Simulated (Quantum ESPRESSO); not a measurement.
# Bands by layer and vacuum level of monolayer T-PtSe2, strain -4 %, part 3 of 4

Aim: the bands that angle-resolved photoemission would see on monolayer T-PtSe2, strain -4 %, and the vacuum level. Spin–orbit coupling is left out of the bands unless a step names it.

Quantum ESPRESSO 7.5; DFT, PBEsol, plane waves, ultrasoft GBRV pseudopotentials, scalar-relativistic.

So far, gap on the k-mesh (eV): step 3 (relaxing the atoms) 1.48.

## (4) Self-consistent run

The self-consistent run comes first.

File scf.in:

```
&control
  calculation = 'scf'
  prefix = 'pes'
  outdir = './tmp'
  pseudo_dir = './pp'
  tprnfor = .true.
/
&system
  ibrav = 0
  nat = 3
  ntyp = 2
  ecutwfc = 40.0
  ecutrho = 200.0
  occupations = 'smearing'
  nbnd = 22
  smearing = 'fd'
  degauss = 0.00147
/
&electrons
  conv_thr = 1.8e-08
  mixing_beta = 0.3
  electron_maxstep = 120
  mixing_mode = 'local-TF'
/
ATOMIC_SPECIES
Se 78.9710 se_pbesol_v1.uspp.F.UPF
Pt 195.0840 pt_pbesol_v1.4.uspp.F.UPF
CELL_PARAMETERS angstrom
 3.575039730 0.000000000 0.000000000
 -1.787519860 3.096073780 0.000000000
 0.000000000 0.000000000 17.530997380
ATOMIC_POSITIONS crystal
Se 0.333333330 0.666666670 0.577839690
Pt 0.000000000 0.000000000 0.500000000
Se 0.666666670 0.333333330 0.422160310
K_POINTS automatic
12 12 1 0 0 0
```

Command:

```console
OMP_NUM_THREADS=1 mpirun -n 4 pw.x -nk 4 -in scf.in > scf.out
```

The log of the run:

```text
[banner, memory and clock lines left out]
Program PWSCF v.7.5 starts

          URL

     Message from routine setup:
     using ibrav=0 with symmetry is DISCOURAGED, use correct ibrav instead

     G-vector sticks info

     bravais-lattice index     =            0
     lattice parameter (alat)  =       6.7558  a.u.
     unit-cell volume          =    1309.4695 (a.u.)^3
     number of atoms/cell      =            3
     number of atomic types    =            2
     number of electrons       =        28.00
     number of Kohn-Sham states=           22
     kinetic-energy cutoff     =      40.0000  Ry
     charge density cutoff     =     200.0000  Ry
     scf convergence threshold =      1.8E-08
     mixing beta               =       0.3000
     number of iterations used =            8  local-TF  mixing
     Exchange-correlation= SLA  PW   PSX  PSC
                           (   1   4  10   8   0   0   0)

     celldm(1)=   6.755846  celldm(2)=   0.000000  celldm(3)=   0.000000
     celldm(4)=   0.000000  celldm(5)=   0.000000  celldm(6)=   0.000000

     crystal axes: (cart. coord. in units of alat)
               a(1) = (   1.000000   0.000000   0.000000 )
               a(2) = (  -0.500000   0.866025   0.000000 )
               a(3) = (   0.000000   0.000000   4.903721 )

     reciprocal axes: (cart. coord. in units 2 pi/alat)
               b(1) = (  1.000000  0.577351 -0.000000 )
               b(2) = (  0.000000  1.154701  0.000000 )
               b(3) = (  0.000000 -0.000000  0.203927 )

     PseudoPot. # 1 for Se read from file:
     ./pp/se_pbesol_v1.uspp.F.UPF
     Pseudo is Ultrasoft + core correction, Zval =  6.0
     Generated by new atomic code, or converted to UPF format
     Using radial grid of  877 points,  6 beta functions with:
                l(1) =   0
                l(2) =   0
                l(3) =   1
                l(4) =   1
                l(5) =   2
                l(6) =   2
     Q(r) pseudized with  8 coefficients,  rinner =    1.300   1.300   1.300
                                                       1.300   1.300

     PseudoPot. # 2 for Pt read from file:
     ./pp/pt_pbesol_v1.4.uspp.F.UPF
     Pseudo is Ultrasoft + core correction, Zval = 16.0
     Generated by new atomic code, or converted to UPF format
     Using radial grid of  985 points,  6 beta functions with:
                l(1) =   0
                l(2) =   0
                l(3) =   1
                l(4) =   1
                l(5) =   2
                l(6) =   2
     Q(r) pseudized with  8 coefficients,  rinner =    1.300   1.300   1.300
                                                       1.300   1.300

     atomic species   valence    mass     pseudopotential
     Se                6.00    78.97100     Se( 1.00)
     Pt               16.00   195.08400     Pt( 1.00)

     12 Sym. Ops., with inversion, found

   Cartesian axes

     site n.     atom                  positions (alat units)
         1        Se     tau(   1) = (  -0.0000000   0.5773500   2.8335646  )
         2        Pt     tau(   2) = (   0.0000000   0.0000000   2.4518605  )
         3        Se     tau(   3) = (   0.5000000   0.2886750   2.0701564  )

     number of k points=    19  Fermi-Dirac smearing, width (Ry)=  0.0015
                       cart. coord. in units 2pi/alat
        k(    1) = (   0.0000000   0.0000000   0.0000000), wk =   0.0138889
        k(    2) = (   0.0000000   0.0962251   0.0000000), wk =   0.0833333
        k(    3) = (   0.0000000   0.1924502   0.0000000), wk =   0.0833333
        k(    4) = (   0.0000000   0.2886753   0.0000000), wk =   0.0833333
        k(    5) = (   0.0000000   0.3849004   0.0000000), wk =   0.0833333
        k(    6) = (   0.0000000   0.4811254   0.0000000), wk =   0.0833333
        k(    7) = (   0.0000000  -0.5773505   0.0000000), wk =   0.0416667
        k(    8) = (   0.0833333   0.1443376   0.0000000), wk =   0.0833333
        k(    9) = (   0.0833333   0.2405627   0.0000000), wk =   0.1666667
        k(   10) = (   0.0833333   0.3367878   0.0000000), wk =   0.1666667
        k(   11) = (   0.0833333   0.4330129   0.0000000), wk =   0.1666667
        k(   12) = (   0.0833333   0.5292380   0.0000000), wk =   0.1666667
        k(   13) = (   0.1666667   0.2886753   0.0000000), wk =   0.0833333
        k(   14) = (   0.1666667   0.3849004   0.0000000), wk =   0.1666667
        k(   15) = (   0.1666667   0.4811254   0.0000000), wk =   0.1666667
        k(   16) = (   0.1666667   0.5773505   0.0000000), wk =   0.0833333
        k(   17) = (   0.2500000   0.4330129   0.0000000), wk =   0.0833333
        k(   18) = (   0.2500000   0.5292380   0.0000000), wk =   0.1666667
        k(   19) = (   0.3333333   0.5773505   0.0000000), wk =   0.0277778

     Dense  grid:    62537 G-vectors     FFT dimensions: (  32,  32, 150)

     Smooth grid:    44695 G-vectors     FFT dimensions: (  27,  27, 135)

     Initial potential from superposition of free atoms

     starting charge      27.4999, renormalised to      28.0000

     negative rho (up, down):  1.798E-01 0.000E+00
     Starting wfcs are   20 randomized atomic wfcs +    2 random wfcs

     per-process dynamical memory:    53.6 Mb

     Self-consistent Calculation

     iteration #  1     ecut=    40.00 Ry     beta= 0.30
     Davidson diagonalization with overlap
     ethr =  1.00E-02,  avg # of iterations =  8.4

     negative rho (up, down):  1.697E-01 0.000E+00

     total energy              =    -297.33425491 Ry
     estimated scf accuracy    <       1.96780401 Ry

     iteration #  2     ecut=    40.00 Ry     beta= 0.30
     Davidson diagonalization with overlap
     ethr =  7.03E-03,  avg # of iterations =  1.0

     negative rho (up, down):  1.610E-01 0.000E+00

     total energy              =    -297.11194137 Ry
     estimated scf accuracy    <       0.73229412 Ry

     iteration #  3     ecut=    40.00 Ry     beta= 0.30
     Davidson diagonalization with overlap
     ethr =  2.62E-03,  avg # of iterations =  2.0

     negative rho (up, down):  1.690E-01 0.000E+00

     total energy              =    -297.23408563 Ry
     estimated scf accuracy    <       0.00896287 Ry

     iteration #  4     ecut=    40.00 Ry     beta= 0.30
     Davidson diagonalization with overlap
     ethr =  3.20E-05,  avg # of iterations =  5.7

     negative rho (up, down):  1.761E-01 0.000E+00

     total energy              =    -297.23464216 Ry
     estimated scf accuracy    <       0.00442626 Ry

     iteration #  5     ecut=    40.00 Ry     beta= 0.30
     Davidson diagonalization with overlap
     ethr =  1.58E-05,  avg # of iterations =  2.0

     negative rho (up, down):  1.742E-01 0.000E+00

     total energy              =    -297.23494105 Ry
     estimated scf accuracy    <       0.00032207 Ry

     iteration #  6     ecut=    40.00 Ry     beta= 0.30
     Davidson diagonalization with overlap
     ethr =  1.15E-06,  avg # of iterations =  6.3

     negative rho (up, down):  1.721E-01 0.000E+00

     total energy              =    -297.23499047 Ry
     estimated scf accuracy    <       0.00010491 Ry

     iteration #  7     ecut=    40.00 Ry     beta= 0.30
     Davidson diagonalization with overlap
     ethr =  3.75E-07,  avg # of iterations =  5.8

     negative rho (up, down):  1.720E-01 0.000E+00

     total energy              =    -297.23501077 Ry
     estimated scf accuracy    <       0.00004035 Ry

     iteration #  8     ecut=    40.00 Ry     beta= 0.30
     Davidson diagonalization with overlap
     ethr =  1.44E-07,  avg # of iterations =  3.1

     negative rho (up, down):  1.704E-01 0.000E+00

     total energy              =    -297.23497502 Ry
     estimated scf accuracy    <       0.00006193 Ry

     iteration #  9     ecut=    40.00 Ry     beta= 0.30
     Davidson diagonalization with overlap
     ethr =  1.44E-07,  avg # of iterations =  6.7

     negative rho (up, down):  1.702E-01 0.000E+00

     total energy              =    -297.23498219 Ry
     estimated scf accuracy    <       0.00000324 Ry

     iteration # 10     ecut=    40.00 Ry     beta= 0.30
     Davidson diagonalization with overlap
     ethr =  1.16E-08,  avg # of iterations =  3.7

     negative rho (up, down):  1.701E-01 0.000E+00

     total energy              =    -297.23498357 Ry
     estimated scf accuracy    <       0.00000096 Ry

     iteration # 11     ecut=    40.00 Ry     beta= 0.30
     Davidson diagonalization with overlap
     ethr =  3.41E-09,  avg # of iterations =  2.5

     negative rho (up, down):  1.701E-01 0.000E+00

     total energy              =    -297.23498383 Ry
     estimated scf accuracy    <       0.00000007 Ry

     iteration # 12     ecut=    40.00 Ry     beta= 0.30
     Davidson diagonalization with overlap
     ethr =  2.39E-10,  avg # of iterations =  2.8

     negative rho (up, down):  1.702E-01 0.000E+00

     End of self-consistent calculation

          k = 0.0000 0.0000 0.0000 (  5539 PWs)   bands (ev):

   -53.6237 -53.5846 -53.5846 -15.1568 -13.3296  -6.3704  -6.0070  -6.0070
    -3.8054  -3.8054  -2.2294  -1.6551  -0.5094  -0.5094   2.4976   2.4976
     3.8712   4.5206   4.8065   4.9811   6.4391   6.8119

          k = 0.0000 0.0962 0.0000 (  5559 PWs)   bands (ev):

   -53.6235 -53.5859 -53.5849 -15.0697 -13.3252  -6.2820  -6.0472  -5.9608
    -3.9202  -3.8595  -2.4300  -1.5062  -0.6490  -0.5012   1.9150   2.3640
     4.0911   4.6582   5.0019   5.4994   6.6179   6.9057

          k = 0.0000 0.1925 0.0000 (  5586 PWs)   bands (ev):

   -53.6230 -53.5896 -53.5858 -14.8191 -13.3141  -6.1519  -5.9962  -5.8438
    -4.3416  -3.9616  -2.8571  -1.2204  -0.8801  -0.5682   0.9914   2.1213
     4.5460   4.9750   5.4992   5.9308   6.7960   7.1388

          k = 0.0000 0.2887 0.0000 (  5612 PWs)   bands (ev):

   -53.6222 -53.5946 -53.5871 -14.4403 -13.2999  -6.1986  -5.7219  -5.6476
    -5.0372  -3.9738  -3.1440  -1.4212  -1.1430  -0.8626   0.7411   2.0059
     4.9565   5.1911   5.6225   6.1053   7.0963   7.3452

          k = 0.0000 0.3849 0.0000 (  5602 PWs)   bands (ev):

   -53.6214 -53.5996 -53.5883 -14.0079 -13.2811  -6.4704  -5.6816  -5.6672
    -5.0152  -3.7765  -3.2274  -2.2816  -1.4159  -1.3791   1.2251   2.0403
     4.3185   5.8047   6.1217   6.3711   7.0167   7.7638

          k = 0.0000 0.4811 0.0000 (  5602 PWs)   bands (ev):

   -53.6208 -53.6032 -53.5892 -13.6606 -13.2413  -7.0552  -5.6736  -5.4538
    -4.7681  -3.3792  -3.1210  -2.9389  -1.9826  -1.9064   1.7339   2.1131
     3.9847   5.5467   6.7144   6.8587   7.7609   8.0168

          k = 0.0000-0.5774 0.0000 (  5566 PWs)   bands (ev):

   -53.6206 -53.6045 -53.5895 -13.5429 -13.1998  -7.3122  -5.6843  -5.1196
    -4.9159  -3.2618  -3.0432  -2.6225  -2.4457  -2.3865   1.9233   2.1451
     3.9580   5.3144   6.7959   7.5808   8.0603   8.2294

          k = 0.0833 0.1443 0.0000 (  5575 PWs)   bands (ev):

   -53.6231 -53.5884 -53.5856 -14.9007 -13.3175  -6.1135  -6.1011  -5.8801
    -4.0890  -4.0399  -2.7437  -1.2797  -0.8141  -0.5604   1.3534   2.0059
     4.4181   4.8766   5.3528   6.1912   6.7473   7.0641

          k = 0.0833 0.2406 0.0000 (  5589 PWs)   bands (ev):

[...]
4.9099   5.2473   5.9018   6.0617   7.1371   7.3132

          k = 0.0833 0.3368 0.0000 (  5589 PWs)   bands (ev):

[...]
5.0048   5.5864   5.9432   6.5293   7.1468   7.6418

          k = 0.0833 0.4330 0.0000 (  5613 PWs)   bands (ev):

[...]
4.4251   6.0916   6.4444   6.7478   7.4383   7.9875

          k = 0.0833 0.5292 0.0000 (  5618 PWs)   bands (ev):

[...]
4.2291   5.8041   6.9815   7.3994   8.0645   8.1230

          k = 0.1667 0.2887 0.0000 (  5599 PWs)   bands (ev):

[...]
5.4482   5.6356   6.0394   6.4919   7.3224   7.9589

          k = 0.1667 0.3849 0.0000 (  5577 PWs)   bands (ev):

[...]
5.3264   6.1039   6.2618   7.1774   7.5819   7.9811

          k = 0.1667 0.4811 0.0000 (  5592 PWs)   bands (ev):

[...]
4.9038   6.4231   7.0047   7.5032   7.9987   8.4251

          k = 0.1667 0.5774 0.0000 (  5602 PWs)   bands (ev):

   -53.6204 -53.6029 -53.5926 -13.4155 -13.2108  -6.9995  -5.9218  -5.1228
    -4.5999  -4.2935  -3.2410  -3.0898  -2.0300  -1.6788   1.1823   1.7080
     4.8048   6.4550   7.4404   7.7785   8.0487   8.4930

          k = 0.2500 0.4330 0.0000 (  5583 PWs)   bands (ev):

   -53.6206 -53.6008 -53.5933 -13.5041 -13.2706  -6.5185  -5.9607  -5.3494
    -4.7671  -4.6552  -2.9229  -2.8854  -2.1828  -1.1629   0.6736   1.7290
     5.4317   6.1840   7.0802   7.8909   8.2356   8.3095

          k = 0.2500 0.5292 0.0000 (  5609 PWs)   bands (ev):

   -53.6203 -53.6010 -53.5953 -13.3187 -13.2394  -6.6277  -6.0009  -5.5393
    -4.5725  -4.4681  -3.2713  -3.1697  -1.9346  -1.4730   0.8507   1.5028
     5.2499   6.7708   7.4623   8.1254   8.6863   8.8741

          k = 0.3333 0.5774 0.0000 (  5613 PWs)   bands (ev):

   -53.6202 -53.5986 -53.5986 -13.2397 -13.2397  -6.3050  -6.0322  -6.0322
    -4.4291  -4.4291  -3.3704  -3.3198  -1.6670  -1.6670   1.0900   1.0900
     5.2932   7.3742   7.3742   8.2200   8.8410   9.0994

     the Fermi energy is    -0.0704 ev

!    total energy              =    -297.23498390 Ry
     estimated scf accuracy    <       0.00000001 Ry
     smearing contrib. (-TS)   =      -0.00000000 Ry
     internal energy E=F+TS    =    -297.23498390 Ry

     The total energy is F=E-TS. E is the sum of the following terms:
     one-electron contribution =    -929.84549240 Ry
     hartree contribution      =     469.15591375 Ry
     xc contribution           =    -115.52082163 Ry
     ewald contribution        =     278.97541638 Ry

     convergence has been achieved in  12 iterations

     negative rho (up, down):  1.702E-01 0.000E+00

     Forces acting on atoms (cartesian axes, Ry/au):

     atom    1 type  1   force =     0.00000000    0.00000000    0.00263346
     atom    2 type  2   force =     0.00000000    0.00000000    0.00000000
     atom    3 type  1   force =     0.00000000    0.00000000   -0.00263346

     Total force =     0.003724     Total SCF correction =     0.000095

     XML data file, charge density, pseudopotentials, collected wavefunctions

                                        0.00s GPU  (     275 calls)
```

It took 20 s on 4 MPI ranks of Arm Neoverse V2, shared host.

Numbers from this step:

- free energy: -4044.0880 eV
- Fermi energy: -0.07043 eV
- gap on the k-mesh: 1.175 eV

## (5) Planar potential and vacuum level

pp.x writes the bare plus Hartree potential and average.x takes its planar mean, whose flat part in the vacuum is the vacuum level.

File pp.in:

```
&inputpp
  prefix = 'pes'
  outdir = './tmp'
  filplot = 'v.dat'
  plot_num = 11
/
```

File average.in:

```
1
v.dat
1.0
400
3
3.779
```

Command:

```console
OMP_NUM_THREADS=1 pp.x -in pp.in > pp.out
OMP_NUM_THREADS=1 average.x < average.in > average.out
```

The log of the run:

```text
[banner, memory and clock lines left out]
Program POST-PROC v.7.5 starts

          URL

     ./tmp/pes.save/

     IMPORTANT: XC functional enforced from input :
     Exchange-correlation= PBESOL
                           (   1   4  10   8   0   0   0)
     Any further DFT definition will be discarded
     Please, verify this is what you really want

     G-vector sticks info

     negative rho (up, down):  1.702E-01 0.000E+00

     Calling punch_plot, plot_num =  11
     Writing data to file  v.dat
     Message from routine chdens:
     namelist plot not found or invalid, exiting
```

Wall time 1.9 s (1 MPI rank).

This step gave:

```yaml
ionisation_potential_upper_face: 5.424 eV
upper_vacuum_level_less_the_lowest_empty_level_kohn_sham_affinity: 4.249 eV
ionisation_potential_lower_face: 5.424 eV
```

From the valence-band maximum. The planar mean, electrostatic potential by z:

```tsv
z (Å)	planar mean, electrostatic potential (eV)
0	5.42
1	5.42
2	5.42
3	5.42
4	5.42
5	5.38
6	4.67
7	-7.27
8	-7.83
9	-13.4
10	-13.2
11	1.87
12	5.23
13	5.41
14	5.42
15	5.42
16	5.42
17	5.42
```

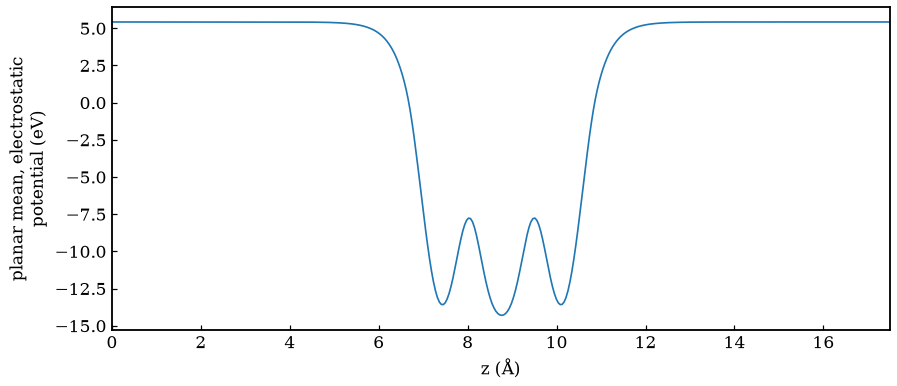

Planar mean, electrostatic potential, plotted against z.

(Continued in part 4 of 4.)

[Logs are printed without paths, hosts, clocks, repeated set-up lines and the standing remarks that a program may print on its own settings, such as how far it seeks lower states.]

[Hosts, paths, dates, database ids (printed as entryN), source tags and the programs' standing remarks are cut or masked in the printed files.]

[Maps of the electrostatic potential energy from the unnamed code leave out the sawtooth potential of an applied field or a dipole correction, so their vacuum need not be flat; work functions include it.]
